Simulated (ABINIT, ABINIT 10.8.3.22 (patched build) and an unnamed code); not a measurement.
## NaCl (Fm-3m): one GW calculation in two programs

Aim: repeat a many-body step on NaCl (Fm-3m) in a second program.

Main program and level: ABINIT 10.8.3.22 (patched build) and the unnamed code; PBE and many-body steps on it, plane waves.

The database entry behind the starting cell differs from later determinations by our own check (an axis about 0.4 % short against later determinations), so it need not match the best structure at ambient conditions.

## 1. The structure

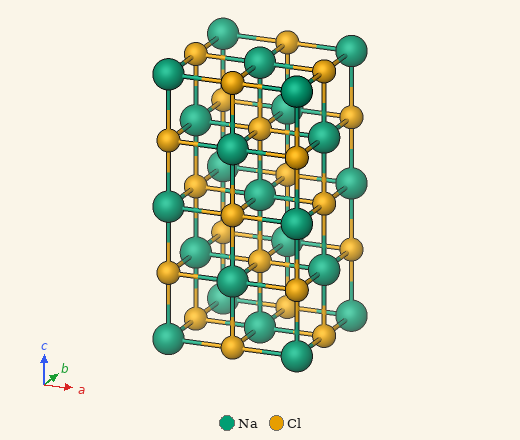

Start, viewed from a free direction; sodium teal, chlorine orange. 1×1×2 cells are drawn. This picture shows the conventional cell, with its axes. Some periodic images of atoms are drawn too.

Coordinates:

```cif
data_structure
_symmetry_space_group_name_H-M 'P 1'
_symmetry_Int_Tables_number 1
_cell_length_a 3.9739
_cell_length_b 3.9739
_cell_length_c 3.9739
_cell_angle_alpha 60.000
_cell_angle_beta 60.000
_cell_angle_gamma 60.000
_cell_volume 44.38
loop_
_atom_site_label
_atom_site_type_symbol
_atom_site_fract_x
_atom_site_fract_y
_atom_site_fract_z
_atom_site_occupancy
Na1 Na 0.00000 0.00000 0.00000 1
Cl2 Cl 0.50000 0.50000 0.50000 1
```

The cell and positions come from the Crystallography Open Database and are kept as given unless a step says otherwise.

## 2. Empty states on the mesh, 4×4×4 mesh, 88 bands

This step: ABINIT 10.8.3.22 (patched build); DFT, PBE, plane waves, norm-conserving pseudopotentials.

The sums over transitions need many empty states on a uniform mesh; this step solves for them.

The input, run.abi:

```
acell 3*1.0 Angstrom
rprim 
  0.000000000000 2.810000000000 2.810000000000
  2.810000000000 0.000000000000 2.810000000000
  2.810000000000 2.810000000000 0.000000000000
ntypat 2
znucl 11 17
natom 2
typat 1 2
xred 
  0.000000000000 0.000000000000 0.000000000000
  0.500000000000 0.500000000000 0.500000000000
pp_dirpath "pseudos"
pseudos "Na.upf, Cl.upf"
ecut 38
ngkpt 4 4 4
nshiftk 1
shiftk 0 0 0
kptopt 1
chksymbreak 0
iscf -2
irdden 1
istwfk *1
nband 88
nbdbuf 8
tolwfr 1e-09
nstep 60
prtvol 0
indata_prefix "in"
outdata_prefix "out"
tmpdata_prefix "tmp"
```

Launch:

```bash
$ abinit run.abi > log
```

Numbers of over 12 decimals in the logs are rounded to 6 here.

Log:

```text
.Version 10.8.3.22 of ABINIT. v10.8.2 released Aug 2026.

 Symmetries : space group Fm -3 m (#225); Bravais cF (face-center cubic)
[... echo of the input left out ...]
== DATASET  1 ==================================================================
-   mpi_nproc: 1, omp_nthreads: -1 (-1 if OMP is not activated)

--- !DatasetInfo
iteration_state: {dtset: 1, }
dimensions: {natom: 2, nkpt: 8, mband: 88, nsppol: 1, nspinor: 1, nspden: 1, mpw: 3383, }
cutoff_energies: {ecut:  38.0, pawecutdg:  -1.0, }
[...]
2.80427    2.88683    2.90839    2.90839    2.90839    2.91871    2.91871    2.91871
   3.02479    3.02479    3.02479    3.04581    3.10904    3.10905    3.18257    3.18592
 prteigrs : prtvol=0 or 1, do not print more k-points.

== END DATASET(S) ==============================================================
================================================================================

 -outvars: echo values of variables after computation  --------
            nband          88
             nkpt           8
          spgroup         225
 [... the other variables as echoed above ...]

 Calculation completed.
```

The job ended after 52 s (1 MPI rank of Arm Neoverse V1, shared host; peak memory 0.1 GiB).

This step gave:

* gap: 5.150 eV
* k of the valence top: 0, 0, 0
* k of the conduction bottom: 0, 0, 0
* least direct gap: 5.150 eV
* k points computed: 8
* lowest point of the top converged band, above the valence top: 76.1511 eV

On this mesh the gap is 5.150 eV.

The density comes from a self-consistent run that is not shown.

## 3. Screening, 4×4×4 mesh, 37 bands, screening to 114.3 eV

The RPA dielectric matrix is built and inverted for each q.

This step: RPA screening on PBE, plane waves, norm-conserving pseudopotentials.

run.abi: that of step 2 with these lines changed.

```diff
@@ -20,10 +20,11 @@
 chksymbreak 0
-iscf -2
-irdden 1
 istwfk *1
-nband 88
-nbdbuf 8
-tolwfr 1e-09
-nstep 60
-prtvol 0
+occopt 1
+irdwfk 1
+optdriver 3
+nband 37
+ecuteps 4.2
+inclvkb 2
+awtr 1
+symchi 1
 indata_prefix "in"
```

Launch:

```bash
$ abinit run.abi > log
```

Log:

```text
.Version 10.8.3.22 of ABINIT. v10.8.2 released Aug 2026.

 Symmetries : space group Fm -3 m (#225); Bravais cF (face-center cubic)
[... echo of the input left out ...]
== DATASET  1 ==================================================================
-   mpi_nproc: 1, omp_nthreads: -1 (-1 if OMP is not activated)

--- !DatasetInfo
iteration_state: {dtset: 1, }
dimensions: {natom: 2, nkpt: 8, mband: 37, nsppol: 1, nspinor: 1, nspden: 1, mpw: 3383, }
cutoff_energies: {ecut:  38.0, pawecutdg:  -1.0, }
electrons: {nelect:   1.60000000E+01, charge:   0.00000000E+00, occopt:   1.00000000E+00, tsmear:   1.00000000E-02, }

 SCREENING: Calculation of the susceptibility and dielectric matrices

 Based on a program developped by R.W. Godby, V. Olevano, G. Onida, and L. Reining.
 Incorporated in ABINIT by V. Olevano, G.-M. Rignanese, and M. Torrent.
.Using double precision arithmetic ; gwpc =  8

[... cell and pseudopotentials left out ...]
--------------------------------------------------------------------------------

 ==== K-mesh for the wavefunctions ====
 Number of points in the irreducible wedge :     8
[... list of points left out ...]
 Together with 48 symmetry operations and time-reversal symmetry
 yields    64 points in the full Brillouin Zone.

 ==== Q-mesh for the screening function ====
 Number of points in the irreducible wedge :     8
[... list of points left out ...]
 Together with 48 symmetry operations and time-reversal symmetry
 yields    64 points in the full Brillouin Zone.

 setmesh: FFT mesh size selected  =    27x   27x   27
          total number of points  =        19683

 vcoul_init : cutoff-mode = AUXILIARY_FUNCTION
 q-points for optical limit:   1
     1)      0.000010    0.000020    0.000030

- screening: taking advantage of time-reversal symmetry
- Maximum band index for partially occupied states nbvw = 8
- Remaining bands to be divided among processors   nbcw = 29
- Number of bands treated by each node ~29

 Number of electrons calculated from density =   16.0000; Expected =   16.0000
 average of density, n =  0.053429
 r_s =    1.6471
 omega_plasma =   22.2968 [eV]

 calculating chi0 at frequencies [eV] :
  1    0.000000E+00    0.000000E+00
  2    0.000000E+00    2.229681E+01

--------------------------------------------------------------------------------
  q-point number  1        q = ( 0.000000, 0.000000, 0.000000) [r.l.u.]
--------------------------------------------------------------------------------
[... chi0 elements left out ...]
 For q-point:  0.000010 0.000020 0.000030
  dielectric constant =   2.3604
  dielectric constant without local fields =   2.7744

  Average fulfillment of the sum rule on Im[epsilon] for q-point    1 :     35.73  [%]
[... wings left out ...]
  q-point number  2        q = ( 0.250000, 0.000000, 0.000000) [r.l.u.]
--------------------------------------------------------------------------------
[... chi0 elements left out ...]
  Average fulfillment of the sum rule on Im[epsilon] for q-point    2 :     49.23  [%]

 [... 6 further q-points ...]
```

The job ended after 14 s (1 MPI rank; peak memory 0.19 GiB).

Numbers from this step:

| Item | Value |
| --- | --- |
| ε∞ with local fields, on this mesh, along the program's q direction | 2.360 |
| the same without local fields | 2.774 |
| plasma frequency | 22.30 eV |
| plane waves in the screening matrix | 113 |

Local fields lower ε∞ by 15 %. On a Γ-centred mesh this coarse the value itself is usually too large, while a short band sum pulls it down.

## 4. ABINIT, norm-conserving, Godby-Needs plasmon pole

The self-energy is evaluated for the states that the input lists, and the levels follow from it, in one-shot runs by the linearised quasiparticle equation.

This step: G0W0 on PBE, plane waves, norm-conserving pseudopotentials.

run.abi: that of step 3 with these lines changed.

```diff
@@ -23,8 +23,15 @@
 irdwfk 1
-optdriver 3
+optdriver 4
 nband 37
+gwcalctyp 0
+ecutsigx 38
+symsigma 1
+nkptgw 1
+kptgw 
+  0.0000000000 0.0000000000 0.0000000000
+bdgw 
+  6 12
 ecuteps 4.2
-inclvkb 2
-awtr 1
-symchi 1
+irdscr 1
+ppmodel 1
 indata_prefix "in"
```

Launch:

```bash
$ abinit run.abi > log
```

Log:

```text
.Version 10.8.3.22 of ABINIT. v10.8.2 released Aug 2026.

 Symmetries : space group Fm -3 m (#225); Bravais cF (face-center cubic)
[... echo of the input left out ...]
== DATASET  1 ==================================================================
-   mpi_nproc: 1, omp_nthreads: -1 (-1 if OMP is not activated)

--- !DatasetInfo
iteration_state: {dtset: 1, }
dimensions: {natom: 2, nkpt: 8, mband: 37, nsppol: 1, nspinor: 1, nspden: 1, mpw: 3383, }
cutoff_energies: {ecut:  38.0, pawecutdg:  -1.0, }
electrons: {nelect:   1.60000000E+01, charge:   0.00000000E+00, occopt:   1.00000000E+00, tsmear:   1.00000000E-02, }

 SIGMA: Calculation of the GW corrections

 Based on a program developped by R.W. Godby, V. Olevano, G. Onida, and L. Reining.
 Incorporated in ABINIT by V. Olevano, G.-M. Rignanese, and M. Torrent.
.Using double precision arithmetic ; gwpc =  8

[... cell and pseudopotentials left out ...]
--------------------------------------------------------------------------------

 ==== K-mesh for the wavefunctions ====
 Number of points in the irreducible wedge :     8
[... list of points left out ...]
 Together with 48 symmetry operations and time-reversal symmetry
 yields    64 points in the full Brillouin Zone.

 ==== Q-mesh for screening function ====
 Number of points in the irreducible wedge :     8
[... list of points left out ...]
 Together with 48 symmetry operations and time-reversal symmetry
 yields    64 points in the full Brillouin Zone.

 vcoul_init : cutoff-mode = AUXILIARY_FUNCTION
 q-points for optical limit:   1
     1)      0.000010    0.000020    0.000030
 setmesh: FFT mesh size selected  =    45x   45x   45
          total number of points  =        91125

 Number of electrons calculated from density =   16.0000; Expected =   16.0000
 average of density, n =  0.053429
 r_s =    1.6471
 omega_plasma =   22.2968 [eV]

 === KS Band Gaps ===
  >>>> For spin  1
   Minimum direct gap =   5.1497 [eV], located at k-point      :   0.0000  0.0000  0.0000
   Fundamental gap    =   5.1497 [eV], Top of valence bands at :   0.0000  0.0000  0.0000
                                       Bottom of conduction at :   0.0000  0.0000  0.0000
 SIGMA fundamental parameters:
 PLASMON POLE MODEL  1
 number of plane-waves for SigmaX                 3383
 number of plane-waves for SigmaC and W            113
 number of plane-waves for wavefunctions          3383
 number of bands                                    37
 number of independent spin polarizations            1
 number of spinorial components                      1
 number of k-points in IBZ                           8
 number of q-points in IBZ                           8
 number of symmetry operations                      48
 number of k-points in BZ                           64
 number of q-points in BZ                           64
 number of frequencies for dSigma/dE                 9
 frequency step for dSigma/dE [eV]                0.25
 number of omega for Sigma on real axis              0
 max omega for Sigma on real axis  [eV]           0.00
 zcut for avoiding poles [eV]                     0.10

 EPSILON^-1 parameters (SCR file):
 dimension of the eps^-1 matrix on file            113
 dimension of the eps^-1 matrix used               113
 number of plane-waves for wavefunctions          3383
 number of bands                                    37
 number of q-points in IBZ                           8
 number of frequencies                               2
 number of real frequencies                          1
 number of imag frequencies                          1

 matrix elements of self-energy operator (all in [eV])

 Perturbative Calculation

--- !SelfEnergy_ee
iteration_state: {dtset: 1, }
kpoint     : [   0.000,    0.000,    0.000, ]
spin       : 1
KS_gap     :    5.150
QP_gap     :    7.917
Delta_QP_KS:    2.767
data: !SigmaeeData |
     Band     E0 <VxcDFT>   SigX SigC(E0)      Z dSigC/dE  Sig(E)    E-E0       E
        6  -0.539 -14.493 -18.927   2.387   0.816  -0.226 -16.163  -1.669  -2.208
        7  -0.539 -14.493 -18.927   2.387   0.816  -0.226 -16.163  -1.669  -2.208
        8  -0.539 -14.493 -18.927   2.387   0.816  -0.226 -16.163  -1.669  -2.208
        9   4.611  -8.178  -4.163  -2.748   0.867  -0.154  -7.080   1.098   5.709
       10  10.523  -8.376  -3.599  -2.834   0.860  -0.163  -6.706   1.671  12.194
       11  10.523  -8.376  -3.599  -2.834   0.860  -0.163  -6.706   1.671  12.194
       12  10.523  -8.376  -3.599  -2.834   0.860  -0.163  -6.706   1.671  12.194

== END DATASET(S) ==============================================================
================================================================================

 -outvars: echo values of variables after computation  --------
           etotal      0.0000000000E+00
            nband          37
             nkpt           8
          spgroup         225
 [... the other variables as echoed above ...]

 Calculation completed.
```

Elapsed: 4.3 s, on 1 MPI rank; peak memory 0.23 GiB.

This step gave:

```yaml
g0w0_gap_on_the_points_computed: 7.917 eV
starting_gap_on_the_mesh: 5.150 eV
k_of_the_valence_top: 0, 0, 0
k_of_the_conduction_bottom: 0, 0, 0
z_at_the_valence_top: 0.816
z_at_the_conduction_bottom: 0.867
least_direct_g0w0_gap_on_the_computed_points: 7.917 eV
```

The gap on the mesh goes from 5.15 eV to 7.92 eV, a correction of +2.77 eV.

## 5. Screening, 4×4×4 mesh, 37 bands, screening to 114.3 eV

This step: RPA screening on PBE, plane waves, norm-conserving pseudopotentials.

run.abi: that of step 4 with these lines changed.

```diff
@@ -23,15 +23,14 @@
 irdwfk 1
-optdriver 4
+optdriver 3
 nband 37
-gwcalctyp 0
-ecutsigx 38
-symsigma 1
-nkptgw 1
-kptgw 
-  0.0000000000 0.0000000000 0.0000000000
-bdgw 
-  6 12
 ecuteps 4.2
-irdscr 1
-ppmodel 1
+inclvkb 2
+awtr 1
+symchi 1
+gwcalctyp 2
+nfreqre 16
+freqremax 40 eV
+nfreqim 8
+spmeth 1
+nomegasf 120
 indata_prefix "in"
```

Launch:

```bash
$ abinit run.abi > log
```

Log:

```text
.Version 10.8.3.22 of ABINIT. v10.8.2 released Aug 2026.

 Symmetries : space group Fm -3 m (#225); Bravais cF (face-center cubic)
[... echo of the input left out ...]
== DATASET  1 ==================================================================
-   mpi_nproc: 1, omp_nthreads: -1 (-1 if OMP is not activated)

--- !DatasetInfo
iteration_state: {dtset: 1, }
dimensions: {natom: 2, nkpt: 8, mband: 37, nsppol: 1, nspinor: 1, nspden: 1, mpw: 3383, }
cutoff_energies: {ecut:  38.0, pawecutdg:  -1.0, }
electrons: {nelect:   1.60000000E+01, charge:   0.00000000E+00, occopt:   1.00000000E+00, tsmear:   1.00000000E-02, }

 SCREENING: Calculation of the susceptibility and dielectric matrices

 Based on a program developped by R.W. Godby, V. Olevano, G. Onida, and L. Reining.
 Incorporated in ABINIT by V. Olevano, G.-M. Rignanese, and M. Torrent.
.Using double precision arithmetic ; gwpc =  8

[... cell and pseudopotentials left out ...]
--------------------------------------------------------------------------------

 ==== K-mesh for the wavefunctions ====
 Number of points in the irreducible wedge :     8
[... list of points left out ...]
 Together with 48 symmetry operations and time-reversal symmetry
 yields    64 points in the full Brillouin Zone.

 ==== Q-mesh for the screening function ====
 Number of points in the irreducible wedge :     8
[... list of points left out ...]
 Together with 48 symmetry operations and time-reversal symmetry
 yields    64 points in the full Brillouin Zone.

 setmesh: FFT mesh size selected  =    27x   27x   27
          total number of points  =        19683

 vcoul_init : cutoff-mode = AUXILIARY_FUNCTION
 q-points for optical limit:   1
     1)      0.000010    0.000020    0.000030

- screening: taking advantage of time-reversal symmetry
- Maximum band index for partially occupied states nbvw = 8
- Remaining bands to be divided among processors   nbcw = 29
- Number of bands treated by each node ~29

 Number of electrons calculated from density =   16.0000; Expected =   16.0000
 average of density, n =  0.053429
 r_s =    1.6471
 omega_plasma =   22.2968 [eV]

 calculating chi0 at frequencies [eV] :
  1    0.000000E+00    0.000000E+00
  2    2.666667E+00    0.000000E+00
  3    5.333333E+00    0.000000E+00
[...]
23    0.000000E+00    5.678611E+01
 24    0.000000E+00    7.995545E+01

--------------------------------------------------------------------------------
  q-point number  1        q = ( 0.000000, 0.000000, 0.000000) [r.l.u.]
--------------------------------------------------------------------------------
[... chi0 elements left out ...]
  [... further frequencies ...]

 No. of calculated frequencies >  15, stop printing
 For q-point:  0.000010 0.000020 0.000030
  dielectric constant =   2.3629
  dielectric constant without local fields =   2.7780

  Average fulfillment of the sum rule on Im[epsilon] for q-point    1 :     35.73  [%]
[... wings left out ...]
  q-point number  2        q = ( 0.250000, 0.000000, 0.000000) [r.l.u.]
--------------------------------------------------------------------------------
[... chi0 elements left out ...]
  [... further frequencies ...]

 No. of calculated frequencies >  15, stop printing
  Average fulfillment of the sum rule on Im[epsilon] for q-point    2 :     49.23  [%]

 [... 6 further q-points ...]
```

Elapsed: 19 s, on 1 MPI rank; peak memory 0.21 GiB.

Numbers from this step:

```yaml
eps_infinity_with_local_fields_on_this_mesh_along_the_program_s_q_direction: 2.363
the_same_without_local_fields: 2.778
plasma_frequency: 22.30 eV
plane_waves_in_the_screening_matrix: 113
```

(Part 1 of 2 ends here.)

[Paths, hosts, dates, memory and timing lines, banners, echoed tables and standing remarks are left out of the program output.]

[Logs are printed without paths, hosts, clocks, repeated set-up lines and the standing remarks that a program may print on its own settings, such as how far it seeks lower states.]

[Runs of the session that timed out or met a known fault of the program may be left out.]

[Hosts, paths, dates, database ids (printed as entryN), source tags and the programs' standing remarks are cut or masked in the printed files.]

[G0W0 gaps are taken among the corrected bands and points alone; a level outside them can change the order at an edge.]

[Where the unnamed code stands beside ABINIT at settings called matched, ABINIT's density can come from a denser mesh and the files from another edition; pairs whose starting gaps differed by over 0.03 eV were left out, so agreement reads better than it is.]
